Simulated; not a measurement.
# BSiGeH (singlet): the correlation ladder, cc-pVDZ, part 2 of 2

Gaussian basis; cc-pVDZ, core rule «outside noble gas», up to 20 orbitals frozen. The steps go on from the part before.

**8. CCSDT(Q) on UHF**

File in.yaml:

```yaml
crystal:
  periodic: [false, false, false]
  atoms:
    - {symbol: Ge, position_ang: [0.000000, -0.055980, 0.745454]}
    - {symbol: B, position_ang: [0.000000, 1.181124, -0.592218]}
    - {symbol: Si, position_ang: [0.000000, -0.274288, -1.770241]}
    - {symbol: H, position_ang: [0.000000, -0.991342, 1.955236]}
basis:
  gaussian: {orbitals: cc-pVDZ}
magnetization: {spin_polarized: true, initial_magnetization: 0}
correlation: {method: ccsdt_q, electrons: outside_noble_gas}
```

Launch:

```console
dft run in.yaml --threads 1 --pin off --events-out ev --progress --plain --max-ram 2393MiB
```

Standard output (excerpt; [...] marks lines left out):

```text
Functional definition: HF
  name "HF"
  cite "Fock, Z. Phys. 61, 126 (1930) doi:10.1007/BF01340294"
  parent pbe
[...]
1250 factors; integrals over basis functions are off by at most 2.1e-7 eV
[...]
mean field -65018.42131902 eV, -2389.3829124051 hartree, gradient 9.8e-6 eV, S^2 0.502206; 15 other end points of the search recorded, 0 dependent functions left out
determinant -65018.42131902 eV, -2389.3829124051 hartree, with singles and doubles -65025.99684085 eV, -2389.6613076976 hartree
determinant -65016.48181557 eV, -2389.3116369679 hartree, with singles and doubles -65023.31541569 eV, -2389.5627671406 hartree
determinant -65016.45217671 eV, -2389.3105477601 hartree, with singles and doubles -65023.68532637 eV, -2389.5763611073 hartree
determinant -65016.35671233 eV, -2389.3070395087 hartree, with singles and doubles -65023.41609075 eV, -2389.5664668807 hartree
[...]
determinant -65018.32934962 eV, -2389.3795325922 hartree, with singles and doubles -65026.03970396 eV, -2389.6628828876 hartree
determinant -65018.42131902 eV, -2389.3829124051 hartree, with singles and doubles -65026.01149282 eV, -2389.6618461477 hartree
determinant -65018.32934962 eV, -2389.3795325922 hartree, with singles and doubles -65026.03922354 eV, -2389.6628652327 hartree
20 core orbitals not correlated: weight in the atoms' cores, before any rotation towards them, 0.999 or more for the frozen orbitals, at most 0.001 for the correlated occupied ones
reference -65018.42131902 eV, -2389.3829124051 hartree; 6, 6 occupied and 38, 38 virtual orbitals, 1250 factors
second order -6.42055328 eV of doubles, -0.00000000 eV of singles
cycle   1  -6.87377473 eV  change   -4.5e-1 eV  update   1.4e-1
[...]
cycle  22  -8.18225585 eV  change    4.3e-7 eV  update   1.5e-6
perturbative correction -0.06459929 eV, -0.0023739800 hartree
Total energy: -65026.66817415 eV, -2389.6859787413 hartree
```

Wall time 73 s (1 thread of Arm Neoverse V2, shared host); peak memory 0.57 GiB.

From the report: ⟨S²⟩ of the determinant 0.502 (pure singlet: 0.00); correlation -8.2469 eV; T1 0.089; largest double amplitude 0.12. The determinant is far from a pure spin state, so its energy mixes those of several spin states (harmless only where they are near-degenerate, as at dissociation).

**9. CASSCF and MRCISD+Q, 8 electrons in 8 orbitals**

in.yaml, as its differences from that of step 8:

```diff
@@ -9,3 +9,2 @@
   gaussian: {orbitals: cc-pVDZ}
-magnetization: {spin_polarized: true, initial_magnetization: 0}
-correlation: {method: ccsdt_q, electrons: outside_noble_gas}
+correlation: {method: fic_mrcisd_q, electrons: outside_noble_gas, active_space: {window: {electrons: 8, orbitals: 8}}}
```

The command is unchanged.

Standard output (excerpt; [...] marks lines left out):

```text
Functional definition: HF
  name "HF"
  cite "Fock, Z. Phys. 61, 126 (1930) doi:10.1007/BF01340294"
  parent pbe
[...]
688 factors; integrals over basis functions are off by at most 8.6e-4 eV
[...]
mean field -65018.32924472 eV, -2389.3795287369 hartree, gradient 9.1e-6 eV, S^2 0.000000; 0 other end points of the search recorded, 0 dependent functions left out; unrestricted orbitals would lower it
reference -65018.32924472 eV, -2389.3795287369 hartree; 26, 26 occupied and 38, 38 virtual orbitals, 688 factors
state -65020.71525060 eV, -2389.4672128358 hartree
contracted CI cycle   1: correlation 0.00000000 eV, 0.0000000000 hartree, residual 1.58e1 eV
contracted CI cycle   2: correlation -4.90331958 eV, -0.1801936708 hartree, residual 3.30e0 eV
contracted CI cycle   3: correlation -5.14495665 eV, -0.1890736694 hartree, residual 9.44e-1 eV
contracted CI cycle   4: correlation -5.16481140 eV, -0.1898033182 hartree, residual 3.12e-1 eV
contracted CI cycle   5: correlation -5.16686101 eV, -0.1898786401 hartree, residual 1.10e-1 eV
contracted CI cycle   6: correlation -5.16711027 eV, -0.1898878001 hartree, residual 3.74e-2 eV
contracted CI cycle   7: correlation -5.16714005 eV, -0.1898888943 hartree, residual 1.34e-2 eV
contracted CI cycle   8: correlation -5.16714390 eV, -0.1898890361 hartree, residual 4.82e-3 eV
contracted CI cycle   9: correlation -5.16714441 eV, -0.1898890546 hartree, residual 1.74e-3 eV
contracted CI cycle  10: correlation -5.16714447 eV, -0.1898890569 hartree, residual 6.08e-4 eV
state -65020.71525060 eV, -2389.4672128358 hartree; corrected -65026.52911524 eV, -2389.6808684204 hartree
Total energy: -65026.52911524 eV, -2389.6808684204 hartree
```

Run time: 10 s. Hardware: 1 thread of Arm Neoverse V2, shared host.

From the report: 2,450 determinants; active occupations 1.96, 1.95, 1.93, 1.90, 0.10, 0.06, 0.06, 0.04.

**10. CASSCF and NEVPT4(SD), 8 electrons in 8 orbitals**

in.yaml, as its differences from that of step 9:

```diff
@@ -9,2 +9,2 @@
   gaussian: {orbitals: cc-pVDZ}
-correlation: {method: fic_mrcisd_q, electrons: outside_noble_gas, active_space: {window: {electrons: 8, orbitals: 8}}}
+correlation: {method: fic_nevpt4_sd, electrons: outside_noble_gas, active_space: {window: {electrons: 8, orbitals: 8}}}
```

Same command.

Standard output:

```text
Functional definition: HF
  name "HF"
  cite "Fock, Z. Phys. 61, 126 (1930) doi:10.1007/BF01340294"
  parent pbe
  exchange = exact_x
  correlation = 0
688 factors; integrals over basis functions are off by at most 8.6e-4 eV
mean field evaluation 1: about -65017.1614 eV, gradient 1.5e1 eV
mean field evaluation 2: about -65017.2125 eV, gradient 1.5e1 eV
mean field evaluation 4: about -65018.2539 eV, gradient 3.0e0 eV
mean field evaluation 8: about -65018.3288 eV, gradient 1.3e-1 eV
mean field -65018.32924472 eV, -2389.3795287369 hartree, gradient 9.1e-6 eV, S^2 0.000000; 0 other end points of the search recorded, 0 dependent functions left out; unrestricted orbitals would lower it
reference -65018.32924472 eV, -2389.3795287369 hartree; 26, 26 occupied and 38, 38 virtual orbitals, 688 factors
state -65020.71525060 eV, -2389.4672128358 hartree
state -65020.71525060 eV, -2389.4672128358 hartree; corrected -65026.39579785 eV, -2389.6759690969 hartree
Total energy: -65026.39579785 eV, -2389.6759690969 hartree
```

Run time: 9.5 s. Hardware: 1 thread of Arm Neoverse V2, shared host.

From the report: 2,450 determinants; active occupations 1.96, 1.95, 1.93, 1.90, 0.10, 0.06, 0.06, 0.04.

**11. CASSCF and NEVPT2, 8 electrons in 8 orbitals**

in.yaml, as its differences from that of step 10:

```diff
@@ -9,2 +9,2 @@
   gaussian: {orbitals: cc-pVDZ}
-correlation: {method: fic_nevpt4_sd, electrons: outside_noble_gas, active_space: {window: {electrons: 8, orbitals: 8}}}
+correlation: {method: sc_nevpt2, electrons: outside_noble_gas, active_space: {window: {electrons: 8, orbitals: 8}}}
```

Launched as before.

Standard output:

```text
Functional definition: HF
  name "HF"
  cite "Fock, Z. Phys. 61, 126 (1930) doi:10.1007/BF01340294"
  parent pbe
  exchange = exact_x
  correlation = 0
688 factors; integrals over basis functions are off by at most 8.6e-4 eV
mean field evaluation 1: about -65017.1614 eV, gradient 1.5e1 eV
mean field evaluation 2: about -65017.2125 eV, gradient 1.5e1 eV
mean field evaluation 4: about -65018.2539 eV, gradient 3.0e0 eV
mean field evaluation 8: about -65018.3288 eV, gradient 1.3e-1 eV
mean field -65018.32924472 eV, -2389.3795287369 hartree, gradient 9.1e-6 eV, S^2 0.000000; 0 other end points of the search recorded, 0 dependent functions left out; unrestricted orbitals would lower it
reference -65018.32924472 eV, -2389.3795287369 hartree; 26, 26 occupied and 38, 38 virtual orbitals, 688 factors
state -65020.71525060 eV, -2389.4672128358 hartree
state -65020.71525060 eV, -2389.4672128358 hartree; corrected -65025.26872109 eV, -2389.6345497897 hartree
Total energy: -65025.26872109 eV, -2389.6345497897 hartree
```

Wall time 9 s (1 thread of Arm Neoverse V2, shared host).

From the report: 2,450 determinants; active occupations 1.96, 1.95, 1.93, 1.90, 0.10, 0.06, 0.06, 0.04.

**12. All levels against the top one**

No level here is safe as a reference; RCCSDT(Q) serves as a yardstick only. Rows without a time come out of other runs: HF, MP2 and CCSD of CCSD(T), CCSDT of CCSDT(Q), CASSCF and MRCISD of the multireference runs.

Differences are taken before rounding.

```
             method  energy from the lowest RHF (meV)  from RCCSDT(Q) (meV)   time
                RHF                               0.0               +8336.2       
                UHF                             -92.0               +8244.2       
               RMP2                           -7032.7               +1303.5       
               UMP2                           -6512.5               +1823.7       
               CISD                           -6770.3               +1565.9  1.5 s
              RCCSD                           -7709.9                +626.3       
              UCCSD                           -7682.1                +654.0       
           RCCSD(T)                           -8256.1                 +80.1  1.3 s
           UCCSD(T)                           -8203.3                +132.8   22 s
            BCCD(T)                           -8261.9                 +74.3  1.5 s
             RCCSDT                           -8278.4                 +57.8       
             UCCSDT                           -8274.3                 +61.8       
          RCCSDT(Q)                           -8336.2                     0   11 s
          UCCSDT(Q)                           -8338.9                  -2.8   73 s
    CASSCF frontier                           -2386.0               +5950.2       
    NEVPT2 frontier                           -6939.5               +1396.7    9 s
NEVPT4(SD) frontier                           -8066.6                +269.6  9.5 s
    MRCISD frontier                           -7553.2                +783.0       
  MRCISD+Q frontier                           -8199.9                +136.3   10 s
```

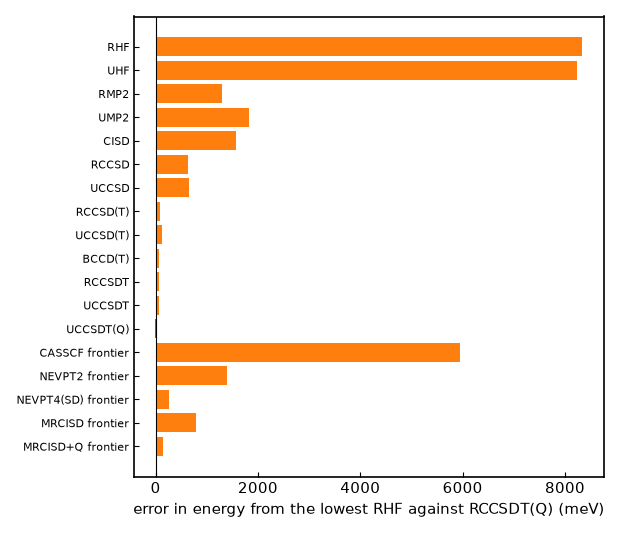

Error of each method against RCCSDT(Q).

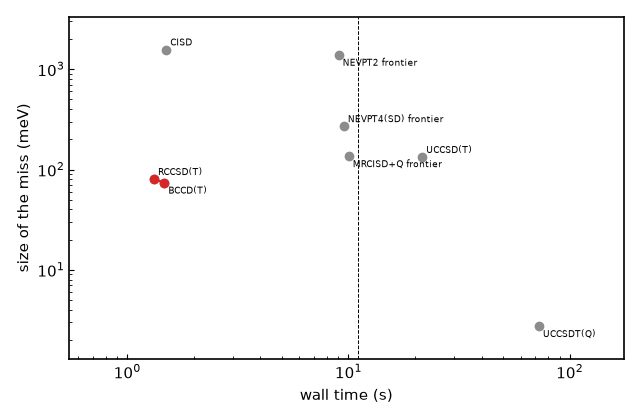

Miss against cost. Red marks the levels that no quicker level drawn beats (of those quicker than the yardstick), and the dashed line is the time of RCCSDT(Q). Times are from a shared host.

With the free atoms at the same levels and basis (separate runs), the atomisation energy is 9.044 eV at RCCSDT(Q), 8.993 eV at RCCSD(T), 8.941 eV at UCCSD(T), 5.675 eV at RHF.

**13. Summary of results**

The summary covers parts 1 to 2.

| quantity | value |
| --- | --- |
| RCCSDT(Q) below the RHF energy | -8.3362 eV |
| RMP2 from RCCSDT(Q) | +1303.5 meV |
| UMP2 from RCCSDT(Q) | +1823.7 meV |
| RCCSD from RCCSDT(Q) | +626.3 meV |
| RCCSD(T) from RCCSDT(Q) | +80.1 meV |
| UCCSD(T) from RCCSDT(Q) | +132.8 meV |
| UCCSDT(Q) from RCCSDT(Q) | -2.8 meV |
| NEVPT2 frontier from RCCSDT(Q) | +1396.7 meV |
| NEVPT4(SD) frontier from RCCSDT(Q) | +269.6 meV |
| MRCISD+Q frontier from RCCSDT(Q) | +136.3 meV |
| T1 diagnostic | 0.022 |

RCCSD(T) misses by +80.1 meV, 1.0 % of the correlation energy. CCSD(T) misses by +80.1 meV on the restricted determinant and by +132.8 meV on the unrestricted one; the two need not hold the same state or core. Warnings: restricted reference is unstable; spin contamination; large T1 diagnostic.
